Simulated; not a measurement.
**Molecular dynamics, with input and output: C2H2F2O (part 1 of 2)**

System: C2H2F2O, SMILES FC1OC1F.
Method: RKS PBE/def2-SVP.

The geometry comes from this level: PBE0-D4/def2-TZVP. Figures and captions count atoms from 1; the log counts them from 0 in places.

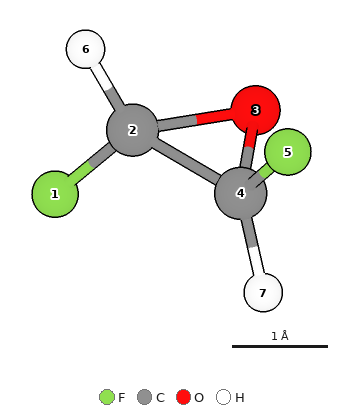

**Figure 1.** The structure as given in the input (ball-and-stick view, seen at a tilt; atoms are numbered from 1 in the order of the input).

Input
```yaml
crystal:
  periodic: [false, false, false]
  atoms:
    - {symbol: F, position_ang: [0.607872, -1.511712, 0.834792]}
    - {symbol: C, position_ang: [0.032041, -0.311147, 0.651495]}
    - {symbol: O, position_ang: [-1.098526, -0.311516, -0.166197]}
    - {symbol: C, position_ang: [0.051267, 0.309627, -0.655034]}
    - {symbol: F, position_ang: [-0.022198, 1.647111, -0.765858]}
    - {symbol: H, position_ang: [-0.032506, 0.255054, 1.576092]}
    - {symbol: H, position_ang: [0.523249, -0.145518, -1.520889]}
basis:
  gaussian: {orbitals: def2-SVP}
hamiltonian: {xc: {name: PBE}}
md: {timestep: 0.5 fs, n_steps: 30, ensemble: nvt_langevin, temperature: 500, initial_velocities: maxwell_boltzmann, friction: 0.01, seed: 442}
```

Machine: 4 threads of Intel Xeon, 31 GiB of memory available, shared host.

Run as:
```bash
dft run in.yaml --threads 4 --pin off --events-out ev --progress --plain --max-ram 10444MiB
```

Log
```
Functional definition: PBE
  name "PBE"
  cite "Perdew, Burke & Ernzerhof, Phys. Rev. Lett. 77, 3865 (1996) doi:10.1103/PhysRevLett.77.3865"
  parent pbe
  parameter kappa = 0.804
  parameter beta = 0.06672455060314922
  exchange = pbe_x(kappa = kappa, mu = beta*pi^2/3)
  correlation = pbe_c(beta = beta)
871 factors; their error is unknown
mean field evaluation 1: about -9566.1887 eV, gradient 3.8e1 eV
mean field evaluation 2: about -9562.6169 eV, gradient 5.9e1 eV
mean field evaluation 4: about -9568.9482 eV, gradient 2.5e0 eV
mean field evaluation 8: about -9568.8958 eV, gradient 2.5e-1 eV
mean field evaluation 16: about -9568.8959 eV, gradient 3.0e-5 eV
mean field -9568.89591364 eV, -351.6504387955 hartree, gradient 3.0e-5 eV, S^2 0.000000; 0 other end points of the search recorded, 0 dependent functions left out
the calculation of the forces begins
reference -9568.89593321 eV, -351.6504395148 hartree; 20, 20 occupied and 60, 60 virtual orbitals, 871 factors
md step     0: t =     0.00 fs  T =   428.6 K  F+E_penalty+E_count = -9568.89591364 eV  E_kin = 0.387780 eV  (26 SCF iters)
these checks for a lower state are left out or cut short: starts, cluster_reference, orbital_swaps, neighbouring_geometries, increment
871 factors; their error is unknown
mean field -9568.87983878 eV, -351.6498480556 hartree, gradient 2.4e-5 eV, S^2 0.000000; 0 other end points of the search recorded, 0 dependent functions left out
the calculation of the forces begins
reference -9568.87985830 eV, -351.6498487729 hartree; 20, 20 occupied and 60, 60 virtual orbitals, 871 factors
md step     1: t =     0.50 fs  T =   394.4 K  F+E_penalty+E_count = -9568.87983878 eV  E_kin = 0.356870 eV  (31 SCF iters)
[... from here on the SCF iterations and repeated set-up lines of each step are left out, up to the last step ...]
md step     2: t =     1.00 fs  T =   402.5 K  F+E_penalty+E_count = -9568.84923320 eV  E_kin = 0.364147 eV  (31 SCF iters)
md step     3: t =     1.50 fs  T =   354.2 K  F+E_penalty+E_count = -9568.80967679 eV  E_kin = 0.320461 eV  (31 SCF iters)
md step     4: t =     2.00 fs  T =   334.9 K  F+E_penalty+E_count = -9568.77271429 eV  E_kin = 0.303019 eV  (31 SCF iters)
md step     5: t =     2.50 fs  T =   310.9 K  F+E_penalty+E_count = -9568.74863269 eV  E_kin = 0.281281 eV  (31 SCF iters)
md step     6: t =     3.00 fs  T =   305.1 K  F+E_penalty+E_count = -9568.73728917 eV  E_kin = 0.276024 eV  (31 SCF iters)
md step     7: t =     3.50 fs  T =   320.7 K  F+E_penalty+E_count = -9568.73438179 eV  E_kin = 0.290168 eV  (31 SCF iters)
md step     8: t =     4.00 fs  T =   295.4 K  F+E_penalty+E_count = -9568.73536182 eV  E_kin = 0.267270 eV  (31 SCF iters)
md step     9: t =     4.50 fs  T =   285.2 K  F+E_penalty+E_count = -9568.73483043 eV  E_kin = 0.258039 eV  (31 SCF iters)
md step    10: t =     5.00 fs  T =   284.6 K  F+E_penalty+E_count = -9568.73027134 eV  E_kin = 0.257491 eV  (31 SCF iters)
md step    11: t =     5.50 fs  T =   292.6 K  F+E_penalty+E_count = -9568.72193042 eV  E_kin = 0.264722 eV  (31 SCF iters)
md step    12: t =     6.00 fs  T =   279.8 K  F+E_penalty+E_count = -9568.71306501 eV  E_kin = 0.253141 eV  (31 SCF iters)
md step    13: t =     6.50 fs  T =   271.9 K  F+E_penalty+E_count = -9568.70412897 eV  E_kin = 0.246024 eV  (32 SCF iters)
md step    14: t =     7.00 fs  T =   249.0 K  F+E_penalty+E_count = -9568.69023601 eV  E_kin = 0.225279 eV  (31 SCF iters)
md step    15: t =     7.50 fs  T =   234.5 K  F+E_penalty+E_count = -9568.67317390 eV  E_kin = 0.212188 eV  (31 SCF iters)
md step    16: t =     8.00 fs  T =   197.2 K  F+E_penalty+E_count = -9568.66144583 eV  E_kin = 0.178390 eV  (28 SCF iters)
md step    17: t =     8.50 fs  T =   204.9 K  F+E_penalty+E_count = -9568.66513775 eV  E_kin = 0.185365 eV  (31 SCF iters)
md step    18: t =     9.00 fs  T =   211.5 K  F+E_penalty+E_count = -9568.68949672 eV  E_kin = 0.191363 eV  (32 SCF iters)
md step    19: t =     9.50 fs  T =   232.0 K  F+E_penalty+E_count = -9568.72875713 eV  E_kin = 0.209924 eV  (31 SCF iters)
md step    20: t =    10.00 fs  T =   272.1 K  F+E_penalty+E_count = -9568.77049768 eV  E_kin = 0.246246 eV  (31 SCF iters)
md step    21: t =    10.50 fs  T =   308.8 K  F+E_penalty+E_count = -9568.80514779 eV  E_kin = 0.279414 eV  (31 SCF iters)
md step    22: t =    11.00 fs  T =   295.4 K  F+E_penalty+E_count = -9568.82357855 eV  E_kin = 0.267313 eV  (32 SCF iters)
md step    23: t =    11.50 fs  T =   301.8 K  F+E_penalty+E_count = -9568.82534269 eV  E_kin = 0.273059 eV  (32 SCF iters)
md step    24: t =    12.00 fs  T =   284.4 K  F+E_penalty+E_count = -9568.81427704 eV  E_kin = 0.257366 eV  (31 SCF iters)
md step    25: t =    12.50 fs  T =   255.1 K  F+E_penalty+E_count = -9568.79771750 eV  E_kin = 0.230862 eV  (31 SCF iters)
md step    26: t =    13.00 fs  T =   254.6 K  F+E_penalty+E_count = -9568.78124053 eV  E_kin = 0.230332 eV  (32 SCF iters)
md step    27: t =    13.50 fs  T =   246.4 K  F+E_penalty+E_count = -9568.76723203 eV  E_kin = 0.222918 eV  (32 SCF iters)
md step    28: t =    14.00 fs  T =   235.9 K  F+E_penalty+E_count = -9568.75945413 eV  E_kin = 0.213452 eV  (32 SCF iters)
md step    29: t =    14.50 fs  T =   241.5 K  F+E_penalty+E_count = -9568.75854617 eV  E_kin = 0.218554 eV  (32 SCF iters)
these checks for a lower state are left out or cut short: starts, cluster_reference, orbital_swaps, neighbouring_geometries, increment
871 factors; their error is unknown
mean field -9568.76126652 eV, -351.6454906052 hartree, gradient 1.0e-5 eV, S^2 0.000000; 0 other end points of the search recorded, 0 dependent functions left out
the calculation of the forces begins
reference -9568.76128592 eV, -351.6454913182 hartree; 20, 20 occupied and 60, 60 virtual orbitals, 871 factors
871 factors; their error is unknown
mean field evaluation 256: about -9568.7613 eV, gradient 6.1e-2 eV
mean field -9568.76126652 eV, -351.6454906052 hartree, gradient 1.9e-5 eV, S^2 0.000000; 1 other end points of the search recorded, 0 dependent functions left out
the calculation of the forces begins
reference -9568.76128592 eV, -351.6454913182 hartree; 20, 20 occupied and 60, 60 virtual orbitals, 871 factors
md step    30: t =    15.00 fs  T =   221.3 K  F+E_penalty+E_count = -9568.76126652 eV  E_kin = 0.200194 eV  (28 SCF iters)
```

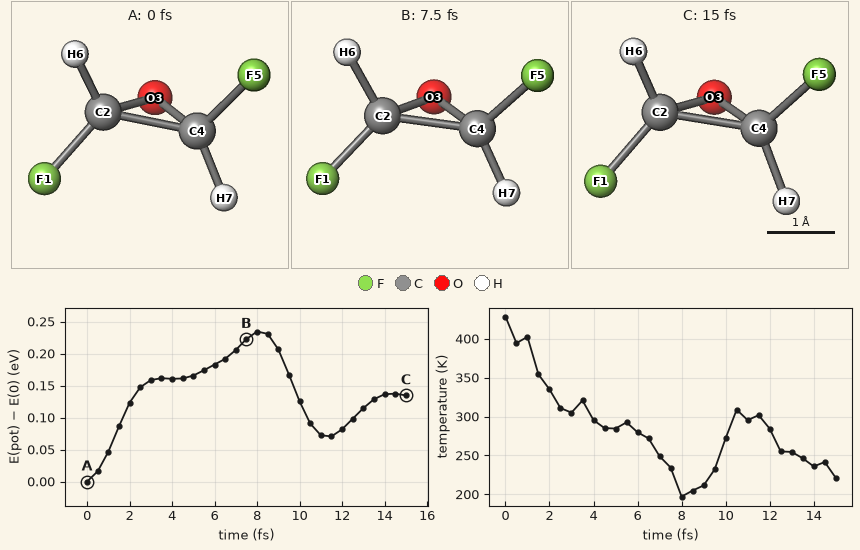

**Figure 2.** Frames of the molecular dynamics (ball-and-stick, seen at a tilt) above the curves, on which the letters mark them. The trajectory kept here has 31 frames over 15 fs. The temperature starts at 429 K, ranges from 197 to 429 K and averages 250 K over the second half. The potential energy ends 0.135 eV above its first value. After an unweighted best fit of the last frame on the first, the root-mean-square displacement is 0.06 Å.

```
Total energy: -9568.76128592 eV, -351.6454913182 hartree
Atom 0 at     0.606772    -1.570559     0.914259 Å, force    -0.407117     1.033511    -0.135700 eV/Å
Atom 1 at     0.006958    -0.347182     0.707261 Å, force    -0.063375     0.158577    -1.526795 eV/Å
Atom 2 at    -1.099730    -0.344916    -0.183135 Å, force     0.647538     0.387162    -0.109025 eV/Å
Atom 3 at     0.067759     0.349536    -0.634380 Å, force     0.682019    -2.077142    -0.649091 eV/Å
Atom 4 at    -0.016541     1.685536    -0.825057 Å, force    -0.155556    -0.278733     0.416499 eV/Å
Atom 5 at    -0.161029     0.245867     1.610646 Å, force     0.172149    -0.057811     0.585256 eV/Å
Atom 6 at     0.631614    -0.166813    -1.531027 Å, force    -0.875658     0.834436     1.418856 eV/Å
Dipole moment:     0.183271     0.094390     0.054849 e Å
```

Trajectory as extended XYZ (Å, eV, eV/Å), 31 frames, from step=0 to step=30
```
7
Properties=species:S:1:pos:R:3:forces:R:3 step=0 time_fs=0.0 energy=-9568.89591 temperature=428.6
F     0.6079   -1.5117    0.8348    0.2859  -0.5135   0.1479
C     0.0320   -0.3111    0.6515    0.1794  -0.3311   0.1044
O    -1.0985   -0.3115   -0.1662   -0.8324  -0.2267  -0.1199
C     0.0513    0.3096   -0.6550    0.0110   0.3828  -0.0770
F    -0.0222    1.6471   -0.7659    0.0195   0.5967  -0.1039
H    -0.0325    0.2551    1.5761   -0.0177   0.4136   0.6185
H     0.5232   -0.1455   -1.5209    0.3542  -0.3218  -0.5699
7
Properties=species:S:1:pos:R:3:forces:R:3 step=1 time_fs=0.5 energy=-9568.87984 temperature=394.4
F     0.6073   -1.5113    0.8371    0.3470  -0.6275   0.0906
C     0.0312   -0.3142    0.6492    0.2075  -0.5516  -0.1331
O    -1.0982   -0.3124   -0.1658   -0.9047  -0.2161  -0.2142
C     0.0501    0.3136   -0.6505    0.2853   0.0956  -0.6852
F    -0.0206    1.6479   -0.7692   -0.0194   0.6849  -0.0381
H    -0.0417    0.2341    1.5657   -0.0469   0.7603   1.1221
H     0.5293   -0.1428   -1.5305    0.1311  -0.1457  -0.1422
7
Properties=species:S:1:pos:R:3:forces:R:3 step=2 time_fs=1.0 energy=-9568.84923 temperature=402.5
F     0.6067   -1.5109    0.8395    0.4109  -0.7465   0.0293
C     0.0305   -0.3173    0.6465    0.2265  -0.7266  -0.2817
O    -1.0984   -0.3133   -0.1655   -0.9552  -0.2040  -0.3095
C     0.0493    0.3172   -0.6459    0.5273  -0.1419  -1.2777
F    -0.0190    1.6489   -0.7726   -0.0523   0.7466   0.0284
H    -0.0508    0.2139    1.5580   -0.0792   1.0582   1.5510
H     0.5357   -0.1406   -1.5405   -0.0780   0.0142   0.2601
7
Properties=species:S:1:pos:R:3:forces:R:3 step=3 time_fs=1.5 energy=-9568.80968 temperature=354.2
F     0.6060   -1.5104    0.8422    0.4814  -0.8772  -0.0335
C     0.0300   -0.3204    0.6437    0.2299  -0.8301  -0.3214
O    -1.0987   -0.3144   -0.1651   -0.9924  -0.1893  -0.4007
C     0.0484    0.3205   -0.6412    0.7413  -0.3297  -1.8393
F    -0.0175    1.6502   -0.7761   -0.0812   0.7793   0.0950
H    -0.0591    0.1953    1.5533   -0.1111   1.2903   1.8748
H     0.5421   -0.1390   -1.5502   -0.2679   0.1567   0.6250
7
Properties=species:S:1:pos:R:3:forces:R:3 step=4 time_fs=2.0 energy=-9568.77271 temperature=334.9
F     0.6052   -1.5100    0.8452    0.5511  -1.0040  -0.0923
C     0.0297   -0.3238    0.6413    0.2100  -0.8129  -0.1867
O    -1.0990   -0.3155   -0.1644   -1.0216  -0.1764  -0.4898
C     0.0477    0.3235   -0.6367    0.9156  -0.4833  -2.3190
F    -0.0163    1.6514   -0.7796   -0.1061   0.8026   0.1582
H    -0.0678    0.1800    1.5527   -0.1253   1.4036   2.0058
H     0.5480   -0.1379   -1.5582   -0.4238   0.2705   0.9239
7
Properties=species:S:1:pos:R:3:forces:R:3 step=5 time_fs=2.5 energy=-9568.74863 temperature=310.9
F     0.6041   -1.5098    0.8485    0.6215  -1.1335  -0.1475
C     0.0294   -0.3275    0.6389    0.1497  -0.6400   0.1605
O    -1.0994   -0.3167   -0.1639   -1.0350  -0.1631  -0.5660
C     0.0472    0.3267   -0.6326    1.0390  -0.6074  -2.6885
F    -0.0151    1.6527   -0.7832   -0.1288   0.8239   0.2202
H    -0.0761    0.1686    1.5571   -0.1145   1.3758   1.8883
H     0.5526   -0.1362   -1.5635   -0.5320   0.3443   1.1329
7
Properties=species:S:1:pos:R:3:forces:R:3 step=6 time_fs=3.0 energy=-9568.73729 temperature=305.1
F     0.6030   -1.5095    0.8520    0.6944  -1.2731  -0.1985
C     0.0293   -0.3316    0.6366    0.0478  -0.3296   0.6949
O    -1.0998   -0.3180   -0.1637   -1.0355  -0.1516  -0.6240
C     0.0469    0.3296   -0.6289    1.1251  -0.6879  -2.9716
F    -0.0141    1.6543   -0.7867   -0.1479   0.8238   0.2816
H    -0.0829    0.1608    1.5661   -0.0799   1.2301   1.5473
H     0.5559   -0.1338   -1.5666   -0.6041   0.3883   1.2703
7
Properties=species:S:1:pos:R:3:forces:R:3 step=7 time_fs=3.5 energy=-9568.73438 temperature=320.7
F     0.6020   -1.5097    0.8557    0.7645  -1.4095  -0.2466
C     0.0295   -0.3361    0.6343   -0.0896   0.0593   1.3403
O    -1.1000   -0.3192   -0.1636   -1.0234  -0.1495  -0.6795
C     0.0470    0.3320   -0.6258    1.1633  -0.7157  -3.1382
F    -0.0132    1.6562   -0.7900   -0.1621   0.8093   0.3400
H    -0.0908    0.1548    1.5788   -0.0196   1.0147   1.0665
H     0.5583   -0.1303   -1.5662   -0.6331   0.3915   1.3176
7
Properties=species:S:1:pos:R:3:forces:R:3 step=8 time_fs=4.0 energy=-9568.73536 temperature=295.4
F     0.6010   -1.5104    0.8595    0.8265  -1.5323  -0.2909
C     0.0301   -0.3409    0.6321   -0.2533   0.4685   1.9875
O    -1.1003   -0.3202   -0.1636   -0.9879  -0.1548  -0.7311
C     0.0474    0.3340   -0.6235    1.1472  -0.6958  -3.1684
F    -0.0123    1.6579   -0.7927   -0.1726   0.7888   0.3938
H    -0.0995    0.1504    1.5932    0.0576   0.7794   0.5425
H     0.5599   -0.1248   -1.5619   -0.6175   0.3463   1.2666
7
Properties=species:S:1:pos:R:3:forces:R:3 step=9 time_fs=4.5 energy=-9568.73483 temperature=285.2
F     0.6000   -1.5114    0.8632    0.8787  -1.6393  -0.3280
C     0.0308   -0.3455    0.6304   -0.4346   0.8615   2.5754
O    -1.1008   -0.3211   -0.1638   -0.9188  -0.1610  -0.7641
C     0.0485    0.3353   -0.6220    1.0760  -0.6345  -3.1015
F    -0.0114    1.6595   -0.7953   -0.1766   0.7543   0.4433
H    -0.1078    0.1471    1.6092    0.1406   0.5492   0.0210
H     0.5599   -0.1187   -1.5559   -0.5654   0.2698   1.1539
7
Properties=species:S:1:pos:R:3:forces:R:3 step=10 time_fs=5.0 energy=-9568.73027 temperature=284.6
F     0.5993   -1.5126    0.8668    0.9186  -1.7228  -0.3573
C     0.0314   -0.3498    0.6293   -0.6136   1.2162   3.0711
O    -1.1014   -0.3220   -0.1639   -0.8364  -0.1669  -0.7910
C     0.0498    0.3361   -0.6212    0.9529  -0.5341  -2.9316
F    -0.0106    1.6612   -0.7979   -0.1786   0.7087   0.4899
H    -0.1170    0.1449    1.6254    0.2286   0.3408  -0.4561
H     0.5577   -0.1115   -1.5485   -0.4715   0.1581   0.9751
```

Run time: the run behind this (7 atoms in its input) took 14 s on 4 threads of Intel Xeon Platinum 8488C. The machine was shared with other jobs. The program was a development build.
